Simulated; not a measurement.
Consider TlSn.

```xyz
2
Lattice="3.5786 0.0000 0.0000 0.0000 3.5786 0.0000 0.0000 0.0000 4.3750" Properties=species:S:1:pos:R:3 pbc="T T T"
Tl    0.0000    0.0000    0.0000
Sn    1.7893    1.7893    2.1875
```

Space group P4/mmm; changed on purpose from its base cell (equal xx and yy strain of -1 %, PAW files); computed pressure about −3 GPa in this cell; computed without spin polarisation.

Method: DFT, LDA, PAW with the program's default frozen-core files, scalar-relativistic.

What can the converged valence pseudo-density and electron localisation function tell about the bonding?

Tl–Sn (3.34 Å): ρ is about 0.14 e/Å³ halfway; the ELF is about 0.25 at the midpoint: no localised pair shows between them.

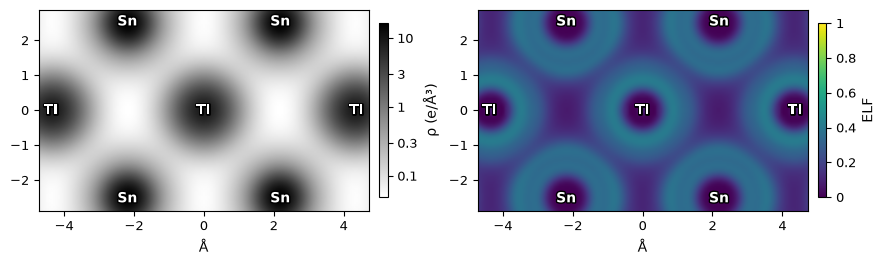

Computed valence pseudo-density and electron localisation function on the (11̄0) plane of the conventional cell, in this order. 

Time and hardware: the run behind this (2 atoms in its input) took 3.8 s (wall time) on one thread of Intel Xeon 6975P-C (Granite Rapids), with a peak memory of 0.46 GiB. The host was shared, and the program was a development build.
